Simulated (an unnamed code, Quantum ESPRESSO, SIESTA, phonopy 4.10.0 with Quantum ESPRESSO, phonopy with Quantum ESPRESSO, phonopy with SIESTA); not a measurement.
# Li (P6/mmm): phonons from several programs

How far do programs and bases agree on the phonons of Li (P6/mmm)?

Main program and level: Quantum ESPRESSO 7.5; DFT LDA, scalar-relativistic, plane waves, PseudoDojo norm-conserving pseudopotentials (first level).

This is not the structure that Li takes at ambient pressure and room temperature (bcc); it is a model or a phase of other conditions.

## (1) Set-up

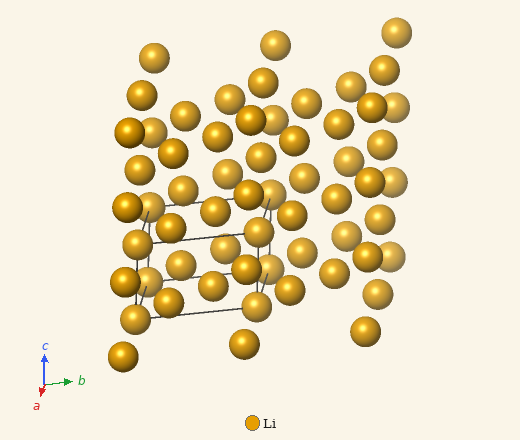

The cell as given, slightly off an axis (lithium orange). 2×2×3 cells are drawn. Some periodic images of atoms are drawn too.

## (2) A first look

A cheap run with smearing and empty bands tells whether the crystal has a gap, which sets the smearing width and the k meshes later on.

This step: DFT LDA, scalar-relativistic, plane waves, PAW; PAW set soft_1 (unnamed code).

Contents of input.yaml:

```yaml
crystal:
  lattice:
    - [4.94886713, 0.0, 0.0]
    - [-2.47443357, 4.28584466, 0.0]
    - [0.0, 0.0, 2.888843]
  atoms:
    - { symbol: Li, position: [0.0, 0.0, 0.0] }
    - { symbol: Li, position: [0.66666667, 0.33333333, 0.5] }
    - { symbol: Li, position: [0.33333333, 0.66666667, 0.5] }
kpoints:
  mp_grid: { grid: [6, 6, 6] }
hamiltonian:
  xc: lda
  pseudopotentials: { kind: paw, paw: { folder: soft_1 }, xc_functional: pbe }
scf:
  occupations: { method: gaussian, width: 0.1 }
output:
  forces: true
  stress: true
  eigenvalues: true
```

Command:

```console
> dft run input.yaml --threads 4 --pin off --max-ram 9216MiB --backend cpu --events-out ev --progress --plain --runs-dir out
```

The program printed:

```text
Engine: dft, aarch64-unknown-linux-gnu
Pseudopotentials: kind: paw
Pseudopotential: Li, paw, valence charge 3, recommended cutoff 420 eV (normal), soft_1/Li.paw
Functional definition: SPW92
  exchange = slater_x
  correlation = pw_c
Crystal: 3 atoms, lattice volume = 61.273 Å³
Basis set: ecut = 420 eV, 1227 PW (Γ)
Bands: 9, of which v1, the nominal top of the filled ones, is band 5 counted from 1 (4 counted from 0)
Symmetry: 24 space group operations
Space group: P6/mmm (ITA 191), of the structure as read, at distance tolerance 3.9e-5 Å
k-points: 28 of 216
Non-local potential: Li, projectors of the file, l = 0: 3, l = 1: 2, l = 2: 1
PAW form: soft (Blöchl's): semilocal exchange-correlation on the pseudo side does not see the compensation charge
PAW one-centre angular grid: Li, 110 points (default); XC on 64 Gauss nodes
Initial density: superposition of atomic densities (chi_scale 0.1, normalization cell)
[...]
E_smearing   = -0.009802  (= −TS)
  E_closure    = 0.000000  (closes the sum)
  Σ components = -604.849659   (vs F -604.849659, Δ=0.00e0)
--- Forces (eV/Å), atoms counted from 1 ---
  atom   1  Li    -0.00000000     0.00000000     0.00000000
  atom   2  Li    -0.00000000    -0.00000000    -0.00000000
  atom   3  Li     0.00000000     0.00000000     0.00000000
  max |Σ_I F_I| component: 1.16e-18 eV/Å
--- Stress (GPa, compression-positive) ---
       -0.650899       0.000000       0.000000
        0.000000      -0.650899      -0.000000
        0.000000      -0.000000      -1.659454
  P = ⅓ Tr σ = -0.9871 GPa (-9.871 kbar)
--- Band table (eV; the first three rows and the last of 28) ---
  k-point 0: bands = ["-44.8124", "-44.7902", "-44.7189", "-2.6286", "2.9263", "2.9263", "2.9810", "2.9810", "6.6505"]
  k-point 1: bands = ["-44.8090", "-44.7873", "-44.7159", "-2.2616", "3.4008", "3.4008", "3.4716", "3.4716", "5.7152"]
  k-point 2: bands = ["-44.8022", "-44.7814", "-44.7100", "-1.1660", "3.1891", "4.7738", "4.7738", "4.9370", "4.9370"]
  k-point 27: bands = ["-44.7886", "-44.7886", "-44.7071", "1.6732", "2.1285", "2.1285", "4.1079", "4.1079", "5.0112"]
[key lines of the parts left out:]
SCF converged after 6 iterations
Free energy (F): -604.849659 eV
Fermi energy:    0.908325 eV
```

Elapsed: 0.38 s, on 4 threads of Arm Neoverse V1, shared host; peak memory 0.27 GiB; 1.1 s of CPU time.

Worked out from the results:

| Property | Result |
| --- | --- |
| pressure | -0.9871 GPa |
| volume per atom | 20.42 Å³ |
| gap on the k-mesh | 0 eV |

No gap opens on this mesh, so smearing is kept; the start stands at -0.99 GPa.

## (3) Relaxing the cell, Quantum ESPRESSO LDA

A level has its own equilibrium cell, which is sought here; levels that aren't relaxed below take the first one's cell. Plane waves with PseudoDojo NC potentials: the basis doesn't move with the atoms and converges with the cutoff.

This step: DFT LDA, scalar-relativistic, plane waves, PseudoDojo norm-conserving pseudopotentials (Quantum ESPRESSO 7.5).

Contents of relax.py:

```python
import os
import numpy as np
from ase.io import read, write
from ase.calculators.espresso import Espresso, EspressoProfile
from ase.constraints import FixSymmetry
from ase.optimize import BFGS
from ase.filters import FrechetCellFilter

def calculator(label):
    return Espresso(profile=EspressoProfile(command='mpirun -n 4 pw.x -nk 4', pseudo_dir=os.path.abspath('pseudo')), directory=label,
                    pseudopotentials={'Li': 'Li.upf'}, kpts=(12, 12, 14),
                    input_data=dict(ecutwfc=77.0, ecutrho=308.0, occupations='smearing', smearing='fd', degauss=0.00735, conv_thr=1e-10,
                                    mixing_beta=0.7, electron_maxstep=200, tprnfor=True, tstress=True))

atoms = read('POSCAR')
atoms.set_constraint(FixSymmetry(atoms, symprec=1e-3))
atoms.calc = calculator('relax')
opt = BFGS(FrechetCellFilter(atoms), trajectory='relax.traj')
if not opt.run(fmax=0.002, steps=80):
    raise RuntimeError('relaxation not converged')
print('cell', atoms.cell.cellpar().round(4), 'volume per atom', round(atoms.get_volume() / len(atoms), 4))
```

Contents of POSCAR:

```
Li
 1.0000000000000000
     4.9488671300000000    0.0000000000000000    0.0000000000000000
    -2.4744335700000000    4.2858446600000004    0.0000000000000000
     0.0000000000000000    0.0000000000000000    2.8888430000000000
 Li 
   3
Direct
  0.0000000000000000  0.0000000000000000  0.0000000000000000
  0.6666666700000000  0.3333333300000000  0.5000000000000000
  0.3333333300000000  0.6666666700000001  0.5000000000000000
```

Command:

```console
> python relax.py
```

The program printed:

```text
[clock times left out]
Step          Energy          fmax
BFGS:    0     -580.884872        0.129712
BFGS:    1     -580.885479        0.126702
BFGS:    2     -580.897762        0.007002
BFGS:    3     -580.897795        0.002272
BFGS:    4     -580.897795        0.002009
BFGS:    5     -580.897795        0.001800
cell [  4.8234   4.8234   2.8333  90.      90.     120.    ] volume per atom 19.0287
```

The steps of the relaxation:

| step | energy less that of the first step (eV) | volume (Å³) |
| --- | --- | --- |
| 1 | 0.0000 | 61.27 |
| 2 | -0.0006 | 61.17 |
| 3 | -0.0129 | 56.91 |
| 4 | -0.0129 | 57.10 |
| 5 | -0.0129 | 57.09 |
| 6 | -0.0129 | 57.09 |

| conventional cell, symmetrised | before | after | change |
| --- | --- | --- | --- |
| a (Å) | 4.949 | 4.823 | -2.5 % |
| b (Å) | 4.949 | 4.823 | -2.5 % |
| c (Å) | 2.889 | 2.833 | -1.9 % |
| volume (Å³/atom) | 20.42 | 19.03 | -6.8 % |

Final coordinates:

```xyz
3
Lattice="4.8234 0.0000 0.0000 -2.4117 4.1772 0.0000 0.0000 0.0000 2.8333" Properties=species:S:1:pos:R:3 pbc="T T T"
Li    0.0000    0.0000    0.0000
Li    2.4117    1.3924    1.4166
Li    0.0000    2.7848    1.4166
```

Worked out from the results:

```yaml
volume_per_atom: 19.03 Å³
```

The cutoff is raised for this step, since the stress converges more slowly than the forces and a low one would shrink the cell.

## (4) Displaced cells, Quantum ESPRESSO LDA (own cell)

Moving one atom of a 2×2×2 supercell by 0.02 Å and reading all forces gives a row of force constants; symmetry keeps the number of cells small.

Contents of forces.py:

```python
import os
import numpy as np
from ase.io import read, write
from ase.calculators.espresso import Espresso, EspressoProfile
from glob import glob

def calculator(label):
    return Espresso(profile=EspressoProfile(command='mpirun -n 4 pw.x -nk 4', pseudo_dir=os.path.abspath('pseudo')), directory=label,
                    pseudopotentials={'Li': 'Li.upf'}, kpts=(5, 5, 6),
                    input_data=dict(ecutwfc=66.0, ecutrho=264.0, occupations='smearing', smearing='fd', degauss=0.00735, conv_thr=1e-10,
                                    mixing_beta=0.7, electron_maxstep=200, tprnfor=True, tstress=False))

forces = []
for name in sorted(glob('POSCAR-*')):
    atoms = read(name, format='vasp')
    atoms.calc = calculator(name.replace('POSCAR', 'disp'))
    forces.append(atoms.get_forces())
    print(name, 'energy', round(atoms.get_potential_energy(), 6), 'eV  largest force', round(float(abs(forces[-1]).max()), 5), 'eV/A', flush=True)
np.save('forces.npy', np.array(forces))
```

Contents of POSCAR:

```
Li
 1.0000000000000000
     4.8234126820233394    0.0000000000000000    0.0000000000000000
    -2.4117063160116698    4.1771979300020012    0.0000000000000000
     0.0000000000000000    0.0000000000000000    2.8332868999999996
 Li 
   3
Direct
  0.0000000000000000  0.0000000000000000  0.0000000000000000
  0.6666666666666666  0.3333333333333333  0.5000000000000000
  0.3333333333333333  0.6666666666666666  0.5000000000000000
```

Contents of displace.py:

```python
import phonopy
from phonopy.interface.calculator import read_crystal_structure, write_supercells_with_displacements

cell, info = read_crystal_structure('POSCAR', interface_mode='vasp')
ph = phonopy.Phonopy(cell, supercell_matrix=[2, 2, 2], primitive_matrix='P')
ph.generate_displacements(distance=0.02)
write_supercells_with_displacements('vasp', ph.supercell, ph.supercells_with_displacements)
ph.save('phonopy_disp.yaml')
print(len(ph.supercells_with_displacements), 'displaced supercells of', len(ph.supercell), 'atoms')
```

Command:

```console
> python displace.py
> python forces.py
```

The program printed:

```text
POSCAR-001 energy -4647.117667 eV  largest force 0.02089 eV/A
POSCAR-002 energy -4647.117646 eV  largest force 0.02622 eV/A
```

Hardware: 4 MPI ranks.

The largest force components lie between 0.021 and 0.026 eV/Å.

## (5) From forces to phonons, Quantum ESPRESSO LDA (own cell)

Forces over shifts give the constants, symmetry fills in the rest, and the drift of the forces is removed so that the acoustic modes vanish at Γ. Only wavevectors that fit the supercell are exact.

Contents of phonons.py:

```python
import numpy as np
import phonopy

ph = phonopy.load('phonopy_disp.yaml', produce_fc=False, is_nac=False)
f = np.load('forces.npy')
ph.forces = f - f.mean(axis=1, keepdims=True)
ph.produce_force_constants()
ph.symmetrize_force_constants()
ph.run_mesh([2, 2, 2], is_gamma_center=True)
for q, w, x in zip(ph.mesh.qpoints, ph.mesh.weights, ph.mesh.frequencies):
    print('q', np.round(q, 4), 'weight', w, 'THz', np.round(x, 3))
ph.run_mesh([15, 15, 15], is_gamma_center=True)
ph.run_thermal_properties(temperatures=[100, 300], cutoff_frequency=0.05)
for t, F, S, C in zip(*ph.thermal_properties.thermal_properties):
    print(f'T {t:.0f} K  F {F:.3f} kJ/mol  S {S:.3f} J/K/mol  Cv {C:.3f} J/K/mol')
```

Command:

```console
> python phonons.py
```

The program printed:

```text
q [0. 0. 0.] weight 1 THz [-3.144 -0.    -0.    -0.     5.189  8.482  8.482  9.543  9.543]
q [-0.5  0.   0. ] weight 3 THz [-2.089  1.341  4.255  4.952  5.065  5.86   7.07   8.014 10.074]
q [ 0.   0.  -0.5] weight 1 THz [ 4.557  4.557  7.194  7.194  9.226 10.264 10.264 10.409 10.552]
q [-0.5  0.  -0.5] weight 3 THz [ 2.497  4.686  5.446  6.402  7.313  9.606  9.612 10.011 10.638]
T 100 K  F 11.141 kJ/mol  S 20.152 J/K/mol  Cv 34.780 J/K/mol
T 300 K  F 0.776 kJ/mol  S 78.575 J/K/mol  Cv 66.082 J/K/mol
```

Numbers from this step:

```yaml
share_of_modes_beyond_3i_cm_minus1_on_the_dense_interpolated_mesh: 0.0173
lowest_frequency_on_the_path: -104.9 cm⁻¹
highest_optical_zone_centre_mode_no_lo_to_term: 318.3 cm⁻¹
lowest_optical_zone_centre_mode: -104.9 cm⁻¹
lowest_mode_on_the_q_mesh_acoustic_ones_at_the_zone_centre_apart: -104.9 cm⁻¹
```

No LO-TO term; unit eigenvectors of the mass-weighted matrix. Modes at Γ (negative means imaginary):

| mode | frequency (cm⁻¹) |
| --- | --- |
| 1 | -104.9 |
| 2 | 0.0 |
| 3 | 0.0 |
| 4 | 0.0 |
| 5 | 173.1 |
| 6 | 282.9 |
| 7 | 282.9 |
| 8 | 318.3 |
| 9 | 318.3 |

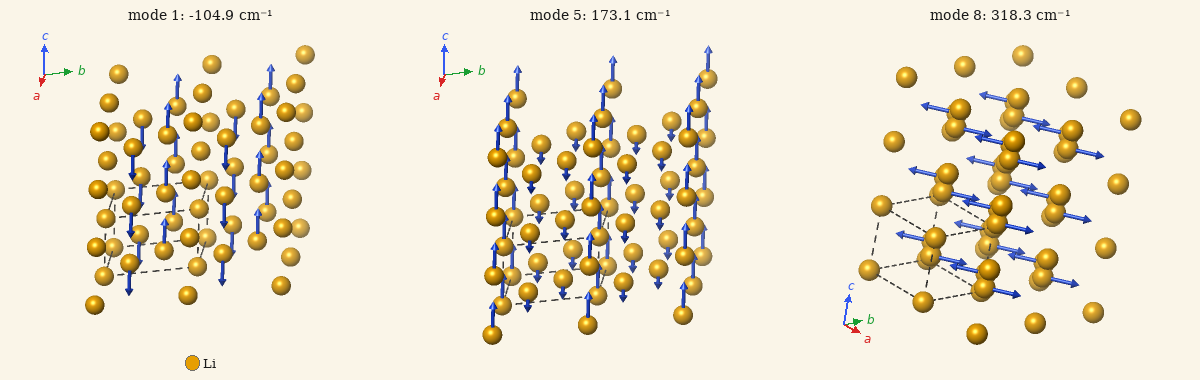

Displacement patterns of modes 1, 5 and 8 at Γ; arrows are exaggerated. 2×2×3 cells are drawn. Some periodic images of atoms are drawn too.

Frequencies (cm⁻¹) at each irreducible wavevector; negative means imaginary. Frequencies by wavevector:

| q (fractions) | star | mode 1 | mode 2 | mode 3 | mode 4 | mode 5 | mode 6 | mode 7 | mode 8 | mode 9 |
| --- | --- | --- | --- | --- | --- | --- | --- | --- | --- | --- |
| 0 0 0 | 1 | -104.9 | 0 | 0 | 0 | 173.1 | 282.9 | 282.9 | 318.3 | 318.3 |
| -0.5 0 0 | 3 | -69.67 | 44.74 | 141.9 | 165.2 | 168.9 | 195.5 | 235.8 | 267.3 | 336 |
| 0 0 -0.5 | 1 | 152 | 152 | 240 | 240 | 307.7 | 342.4 | 342.4 | 347.2 | 352 |
| -0.5 0 -0.5 | 3 | 83.28 | 156.3 | 181.7 | 213.5 | 243.9 | 320.4 | 320.6 | 333.9 | 354.8 |

Phonopy, no LO-TO term. The phonon branches at the labelled points (cm⁻¹):

| point | branch 1 | branch 2 | branch 3 | branch 4 | branch 5 | branch 6 | branch 7 | branch 8 | branch 9 |
| --- | --- | --- | --- | --- | --- | --- | --- | --- | --- |
| Γ | -105 | 0 | 0 | 0 | 173 | 283 | 283 | 318 | 318 |
| M | -70 | 45 | 142 | 165 | 169 | 196 | 236 | 267 | 336 |
| K | -33 | -33 | 139 | 140 | 173 | 173 | 277 | 277 | 312 |
| Γ | -105 | 0 | 0 | 0 | 173 | 283 | 283 | 318 | 318 |
| A | 152 | 152 | 240 | 240 | 308 | 342 | 342 | 347 | 352 |
| L | 83 | 156 | 182 | 214 | 244 | 320 | 321 | 334 | 355 |
| H | 23 | 179 | 179 | 231 | 231 | 293 | 320 | 320 | 368 |
| A | 152 | 152 | 240 | 240 | 308 | 342 | 342 | 347 | 352 |
| jump to L | 83 | 156 | 182 | 214 | 244 | 320 | 321 | 334 | 355 |
| M | -70 | 45 | 142 | 165 | 169 | 196 | 236 | 267 | 336 |
| jump to H | 23 | 179 | 179 | 231 | 231 | 293 | 320 | 320 | 368 |
| K | -33 | -33 | 139 | 140 | 173 | 173 | 277 | 277 | 312 |

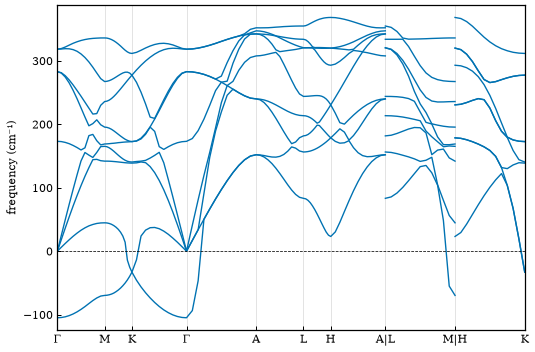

Phonon branches along the path.

The thermal lines of the log leave the imaginary modes out and are not taken as results.

The lowest mode on the 2×2×2 mesh, acoustic ones at Γ apart, is imaginary, 105i cm⁻¹.

## (6) Relaxing the cell, SIESTA LDA SZ

A level has its own equilibrium cell, which is sought here; levels that aren't relaxed below take the first one's cell. Strictly confined atomic orbitals (SZ) keep the basis small; forces then carry an error of the basis and a ripple from the real-space grid.

This step: DFT LDA, numerical atomic orbitals (SZ), PseudoDojo norm-conserving pseudopotentials converted to PSML (SIESTA 5.4.2).

Contents of relax.py:

```python
import os
import numpy as np
from ase.io import read, write
from ase.units import Rydberg
from ase.calculators.siesta import Siesta
from ase.calculators.siesta.parameters import Species
from ase.constraints import FixSymmetry
from ase.optimize import BFGS
from ase.filters import FrechetCellFilter

def calculator(label):
    return Siesta(label='siesta', directory=label, command='mpirun -n 4 siesta < PREFIX.fdf > PREFIX.out', xc='PW92', basis_set='SZ',
                  energy_shift=0.005 * Rydberg, mesh_cutoff=800 * Rydberg, spin='non-polarized', pseudo_path=os.path.abspath('pseudo'), symlink_pseudos=True,
                  species=[Species(symbol=e, basis_set='SZ', pseudopotential=e + '.psml') for e in ['Li']],
                  fdf_arguments={'kgrid.MonkhorstPack': ['12 0 0 0.0', '0 12 0 0.0', '0 0 14 0.0'], 'SCF.DM.Tolerance': 1e-6, 'MaxSCFIterations': 200, 'SCF.MustConverge': True,
                                 'ElectronicTemperature': '0.1 eV', 'SCF.Mixer.Weight': 0.2, 'SCF.Mixer.History': 8, 'Diag.ParallelOverK': True, 'PAO.Polarization.NonPerturbative': True,
                                 'Grid.CellSampling': ['0.5 0.5 0.0', '0.5 0.0 0.5', '0.0 0.5 0.5']})

atoms = read('POSCAR')
atoms.set_constraint(FixSymmetry(atoms, symprec=1e-3))
atoms.calc = calculator('relax')
opt = BFGS(FrechetCellFilter(atoms), trajectory='relax.traj')
if not opt.run(fmax=0.002, steps=80):
    raise RuntimeError('relaxation not converged')
print('cell', atoms.cell.cellpar().round(4), 'volume per atom', round(atoms.get_volume() / len(atoms), 4))
```

POSCAR is that of step 4.

Command:

```console
> python relax.py
```

The program printed:

```text
[clock times left out]
Step          Energy          fmax
BFGS:    0     -578.970924        0.538666
BFGS:    1     -578.979418        0.519637
BFGS:    2     -579.096954        0.083735
BFGS:    3     -579.100198        0.016796
BFGS:    4     -579.100282        0.004814
BFGS:    5     -579.100283        0.004261
BFGS:    6     -579.100285        0.003270
BFGS:    7     -579.100288        0.003034
BFGS:    8     -579.100292        0.001869
cell [  5.1204   5.1204   3.078   90.      90.     120.    ] volume per atom 23.2957
```

Hardware: 4 MPI ranks.

Step by step:

| step | energy less that of the first step (eV) | volume (Å³) |
| --- | --- | --- |
| 1 | 0.0000 | 57.09 |
| 2 | -0.0085 | 57.45 |
| 3 | -0.1260 | 67.52 |
| 4 | -0.1293 | 69.48 |
| 5 | -0.1294 | 69.84 |
| 6 | -0.1294 | 69.86 |
| 7 | -0.1294 | 69.88 |
| 8 | -0.1294 | 69.90 |
| 9 | -0.1294 | 69.89 |

| conventional cell, symmetrised | before | after | change |
| --- | --- | --- | --- |
| a (Å) | 4.823 | 5.120 | +6.2 % |
| b (Å) | 4.823 | 5.120 | +6.2 % |
| c (Å) | 2.833 | 3.078 | +8.6 % |
| volume (Å³/atom) | 19.03 | 23.30 | +22.4 % |

Final coordinates:

```
Li
1.0
     5.12036    0.00000    0.00000
    -2.56018    4.43436    0.00000
     0.00000    0.00000    3.07798
Li
3
Direct
  0.00000 0.00000 0.00000
  0.66667 0.33333 0.50000
  0.33333 0.66667 0.50000
```

Worked out from the results:

* volume per atom: 23.30 Å³

Its volume is 22.4 % above that of the first level, more than one functional should allow: the basis or the potentials of one of the two are at fault.

## (7) Displaced cells, SIESTA LDA SZ (own cell)

Contents of forces.py:

```python
import os
import numpy as np
from ase.io import read, write
from ase.units import Rydberg
from ase.calculators.siesta import Siesta
from ase.calculators.siesta.parameters import Species
from glob import glob

def calculator(label):
    return Siesta(label='siesta', directory=label, command='mpirun -n 4 siesta < PREFIX.fdf > PREFIX.out', xc='PW92', basis_set='SZ',
                  energy_shift=0.005 * Rydberg, mesh_cutoff=800 * Rydberg, spin='non-polarized', pseudo_path=os.path.abspath('pseudo'), symlink_pseudos=True,
                  species=[Species(symbol=e, basis_set='SZ', pseudopotential=e + '.psml') for e in ['Li']],
                  fdf_arguments={'kgrid.MonkhorstPack': ['5 0 0 0.0', '0 5 0 0.0', '0 0 6 0.0'], 'SCF.DM.Tolerance': 1e-6, 'MaxSCFIterations': 200, 'SCF.MustConverge': True,
                                 'ElectronicTemperature': '0.1 eV', 'SCF.Mixer.Weight': 0.2, 'SCF.Mixer.History': 8, 'Diag.ParallelOverK': True, 'PAO.Polarization.NonPerturbative': True,
                                 'Grid.CellSampling': ['0.5 0.5 0.0', '0.5 0.0 0.5', '0.0 0.5 0.5']})

forces = []
for name in sorted(glob('POSCAR-*')):
    atoms = read(name, format='vasp')
    atoms.calc = calculator(name.replace('POSCAR', 'disp'))
    forces.append(atoms.get_forces())
    print(name, 'energy', round(atoms.get_potential_energy(), 6), 'eV  largest force', round(float(abs(forces[-1]).max()), 5), 'eV/A', flush=True)
np.save('forces.npy', np.array(forces))
```

Contents of POSCAR:

```
Li
 1.0000000000000000
     5.1203551040430622    0.0000000000000000    0.0000000000000000
    -2.5601775770215318    4.4343575820648491    0.0000000000000000
     0.0000000000000000    0.0000000000000000    3.0779809000000000
 Li 
   3
Direct
  0.0000000000000000  0.0000000000000000  0.0000000000000000
  0.6666666666666666  0.3333333333333333  0.5000000000000000
  0.3333333333333333  0.6666666666666666  0.5000000000000000
```

displace.py is that of step 4.

Command:

```console
> python displace.py
> python forces.py
```

The program printed:

```text
POSCAR-001 energy -4632.685586 eV  largest force 0.02166 eV/A
POSCAR-002 energy -4632.685557 eV  largest force 0.02903 eV/A
```

Worked out from the results:

* net force left over, by displaced cell: 0, 0 eV/Å

The largest force components lie between 0.022 and 0.029 eV/Å.

(Continued in part 2 of 2.)

[Host names and launcher messages were left out of these logs when they were recorded.]

[Logs are printed without paths, hosts, clocks, repeated set-up lines and the standing remarks that a program may print on its own settings, such as how far it seeks lower states.]

[Hosts, paths, dates, database ids (printed as entryN), source tags and the programs' standing remarks are cut or masked in the printed files.]
